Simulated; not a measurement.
# V_Sr (−2) in a 54-atom cell of SrO (Fm-3m), part 2 of 2

One charge state (−2) of a vacancy in SrO (Fm-3m), run in a cell of 54 host atoms with 1 Sr taken out.

Plane-wave PAW DFT, r2SCAN; relaxation and single points of a defect supercell at fixed charge in a uniform background.

So far: The structure; Relaxation, r2SCAN.

### 3. Levels and charges at this geometry

Level of this step: plane-wave PAW DFT, r2SCAN; single point of a charged defect supercell on the structure relaxed with r2SCAN; PAW set soft_1.

The relaxed structure is kept and the sampling changed to a 2×2×2 shifted mesh. This run also reports how far each state near the gap is spread.

The sampling is now a 2×2×2 shifted mesh.

The input, qm2.point/input.yaml:

```yaml
crystal:
  checkpoint: "../qm2.relax.run"
  host: checkpoint
total_charge: -2
basis:
  ecutwfc: 500
  xc_grid: 2
hamiltonian:
  xc: r2scan
  pseudopotentials: { kind: paw, paw: { folder: soft_1 } }
kpoints:
  mp_grid: { grid: [2, 2, 2], shift: [0.5, 0.5, 0.5] }
scf:
  occupations: { method: fermi_dirac, width: 0.01 }
  max_iter: 80
output:
  forces: true
  eigenvalues: true
  charged_corrections:
    epsilon: 3.86
    static_epsilon: 21.43
    defect_position: [0.5, 0.5, 0.5]
  eigenstates: { localisation: true }
  populations: true
checkpoint:
  read: "../qm2.relax.run"
  write: "../qm2.point.run"
  compress: false
  write_wavefunctions: false
  write_every: 100000
```

Run with:

```sh
> dft run input.yaml --threads 4 --pin off --max-ram 15073MiB --backend cpu --events-out ev --progress --plain --runs-dir out
```

Numbers of over 12 decimals in the logs are rounded to 6 here.

Output:

```text
[...]
crystal.checkpoint: the structure is that of <dir>, a `relax` run, at its step 5: its result, under r2scan at a charge of -2 e; 53 atoms read, 0 with a starting moment; crystal.structure_sha256 for this input is
[...]
Crystal: 53 atoms, lattice volume = 927.516 Å³
Basis set: ecut = 500 eV, 23505 PW (Γ), exchange–correlation on 160×160×160 points (8 copies of the dense FFT grid, shifted against one another)
Bands: 265, of which v1, the nominal top of the filled ones, is band 212 counted from 1 (211 counted from 0)
Symmetry: 1 space group operations
[...]
k-points: 4 of 8 (time reversal used)
[...]
Stability of the state it starts from, as read at its close in the unpolarized treatment: not read negative (Ritz values of 1 − χ₀K, real part plus size of imaginary part, from 1.0 to 1.9, by its mixing steps under no symmetry)
[...]
SCF iter   1: F=—  HF=-107853.111787 eV  |F-HF|=—  |Δ(HF+E_count)|=         —  Δρ=5.31e-4  dr2=2.73e-3  dr2_τ=1.44e-4  ethr=3.68e-7  ⟨swp⟩=12.8  Hψ=10386  notcnv=0  defer=9
eigensolver tolerance schedule calibrated: the retry pair's looser diagonalisation under-reported the residual by θ = 0.43 (0.11/decade); [...]
[...]
SCF iter   2: F=—  HF=-107853.111204 eV  |F-HF|=—  |Δ(HF+E_count)|=   5.83e-4  Δρ=2.60e-4  dr2=2.86e-4  dr2_τ=1.10e-4  ethr=3.68e-7  ⟨swp⟩=2.8  Hψ=1970  notcnv=0  defer=7
[...]
SCF iter   6: F=-107853.112895 eV  HF=-107853.112895 eV  |F-HF|=3.06e-8  |Δ(HF+E_count)|=   5.21e-8  Δρ=2.71e-6  dr2=5.60e-8  dr2_τ=9.10e-9  ethr=1.98e-11  ⟨swp⟩=19.0  Hψ=7300  notcnv=0
SCF 1 converged in 6 iterations: F = -107853.112895 eV  dr2 = 5.60e-8
[...]
SCF converged after 6 iterations
Free energy (F): -107853.112895 eV
[...]
Internal energy: -107853.112895 eV  (E = F + TS)
E sigma→0 (E₀):  -107853.112895 eV
Fermi energy:    9.258473 eV
[...]
--- Forces (eV/Å), atoms counted from 1 ---
  atom   1  Sr     0.00217135     0.00272828     0.00257369
  atom   2  O     -0.00015652     0.00006328    -0.00116623
  [... 8 atoms left out ...]
  atom  11  Sr     0.00040576     0.00053519    -0.00023611
  [... 11 atoms left out ...]
  atom  23  Sr    -0.00035855     0.00041736    -0.00055908
  [... 4 atoms left out ...]
  atom  28  Sr     0.00317809     0.00393343     0.00005966
  atom  29  O      0.00199665     0.00247831     0.00217789
  [... 2 atoms left out ...]
  atom  32  Sr     0.00374174     0.00019273     0.00398980
  atom  33  O      0.00240721     0.00216037     0.00147309
  [... 1 atom left out ...]
  atom  35  O     -0.00085481    -0.00256720    -0.00124445
  [... 9 atoms left out ...]
  atom  45  O      0.00165601     0.00048400     0.00114292
  [... 1 atom left out ...]
  atom  47  O     -0.00126021    -0.00084961    -0.00243936
  [... 3 atoms left out ...]
  atom  51  O     -0.00087530    -0.00171704    -0.00163991
  [... 2 atoms left out ...]
  max |Σ_I F_I| component: 9.43e-3 eV/Å
--- Charged-cell corrections in eV (Makov–Payne, q = -2.000 e, ε = 3.860 of the electrons, 21.430 with the ions) ---
[...]
E_corr1          = +2.209667  (monopole, q²α_M/2εL)
  F Makov-Payne    = n/a  (the rows are of the electrons' constant alone; dft place-levels tells what screens the charge)
[...]
--- Band table (eV) ---
[...]
[... further k-points left out ...]
--- Löwdin populations: 53 sites ---
  site symbol       q [e]
     0     Sr      8.3355
     1      O      7.3967
  [... 8 atoms left out ...]
    10     Sr      8.3300
  [... 11 atoms left out ...]
    22     Sr      8.3300
  [... 4 atoms left out ...]
    27     Sr      8.3299
    28      O      7.3913
  [... 2 atoms left out ...]
    31     Sr      8.3299
    32      O      7.3913
  [... 1 atom left out ...]
    34      O      7.3913
  [... 9 atoms left out ...]
    44      O      7.3913
  [... 1 atom left out ...]
    46      O      7.3913
  [... 3 atoms left out ...]
    50      O      7.3913
  [... 2 atoms left out ...]
  spilling = 0.018682 (of n_electrons = 424.000000)
```

Wall time 2.4 min (4 threads of Arm Neoverse V1, shared host); peak memory 5.5 GiB.

Under r2SCAN at a 2×2×2 shifted mesh the largest force component on this structure is 0.01 eV/Å.

From eigenstates.tsv, first k-point; energies on the run's zero. The participation number counts the atoms that a state is spread over, of 53; bands count from 0.

| spin | band | energy (eV) | occupation | participation | largest share on | share |
| --- | --- | --- | --- | --- | --- | --- |
| both | 206 | 6.999 | 2.00 | 20.2 | O51 | 0.08 |
| both | 207 | 6.999 | 2.00 | 20.2 | O47 | 0.08 |
| both | 208 | 7.021 | 2.00 | 19.5 | O45 | 0.07 |
| both | 209 | 7.063 | 2.00 | 12.3 | O2 | 0.15 |
| both | 210 | 7.253 | 2.00 | 8.7 | O51 | 0.18 |
| both | 211 | 7.253 | 2.00 | 8.7 | O47 | 0.16 |
| both | 212 | 11.437 | 0.00 | 45.3 | Sr1 | 0.04 |
| both | 213 | 11.493 | 0.00 | 46.8 | Sr1 | 0.03 |
| both | 214 | 11.493 | 0.00 | 46.8 | Sr1 | 0.03 |
| both | 215 | 11.955 | 0.00 | 52.3 | O29 | 0.02 |
| both | 216 | 12.019 | 0.00 | 46.0 | Sr17 | 0.03 |

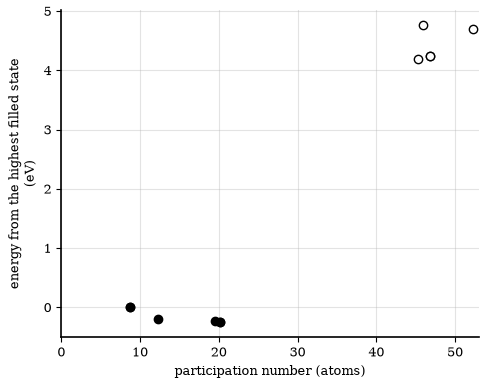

States next to the filling edge at the first k-point: energy against spread. Filled marks are occupied, open marks empty.

Under r2SCAN at the first k-point of a 2×2×2 shifted mesh, the highest filled state is spread over 9 of 53 atoms, and the lowest empty one, 4.18 eV above it, is spread over 45 of 53 atoms.

Löwdin populations of the atoms near the centre, and their excess over far atoms of the same element, which can also hold differences between inequivalent host sites (the log counts sites from 0):

| atom | distance from the centre (Å) | electrons | excess |
| --- | --- | --- | --- |
| O35 | 2.79 | 7.391 | 0.009 |
| O47 | 2.79 | 7.391 | 0.009 |
| O29 | 2.79 | 7.391 | 0.009 |
| O51 | 2.80 | 7.391 | 0.009 |
| O33 | 2.80 | 7.391 | 0.009 |
| O45 | 2.80 | 7.391 | 0.009 |
| Sr28 | 3.56 | 8.330 | -0.006 |
| Sr11 | 3.56 | 8.330 | -0.006 |

From the caveats of place-levels on the r2SCAN run of this state at a 2×2×2 shifted mesh, each cut to its opening words:

- charge −2: it parts from the run at its places by a charge that spreads by about 4 Å along one vector (1.5 Å or more is wide), by its potential at epsilon 3.86, taken for [...]
- charge −2: its alignment with the host at atomic sites is doubtful: the cell is too small to show whether the defect's potential has decayed: take a larger one

### 4. Outcome

* charge: −2
* total moment: none, the run has no spin polarisation
* energy gained in the first finished relaxation of this state as set up: 2.25 eV, from the randomly displaced start
* largest displacement from the ideal sites: 0.21 Å
* atoms nearest to the centre: O 2.79, O 2.79, O 2.79, O 2.80, O 2.80, O 2.80 Å
* highest filled state at the first k-point: spread over 9 of 53 atoms
* lowest empty state at the first k-point: 4.18 eV above it, spread over 45 of 53 atoms

What this shows: At charge −2 the cell relaxes by 2.25 eV from its start (a figure that depends in part on that start) in its first finished relaxation; after the last one (r2SCAN) atoms stand up to 0.21 Å from the ideal sites; at the first k-point the highest filled state is spread over 9 of 53 atoms and the lowest empty one lies 4.18 eV above it. place-levels (r2SCAN) holds charge −2 at 0 μB, and puts (−1/−2) at 0.40 eV above the valence top, with a gap of 3.80 eV. The energy fell by 2.252 eV from the randomly displaced start; against the sites as typed, O51 ends farthest off, by 0.21 Å, once the mean shift is taken out. Against a neutral run at the same places, place-levels reads the difference in charge as wide (3.97 Å where it is widest against the cell, wide from 1.55 Å); the carrier so read can be that of either run. Keep in mind: r2SCAN makes the gap too small and tends to spread out bound carriers.

[Logs are printed without paths, hosts, clocks, repeated set-up lines and the standing remarks that a program may print on its own settings, such as how far it seeks lower states.]

[Hosts, paths, dates, database ids (printed as entryN), source tags and the programs' standing remarks are cut or masked in the printed files.]

[A defect's name tells the site on which it was built; relaxed atoms can leave that site.]

[For some hosts the program warned that the k-mesh of the response run may be too coarse for force constants and the static dielectric constant; such warnings are not shown here.]
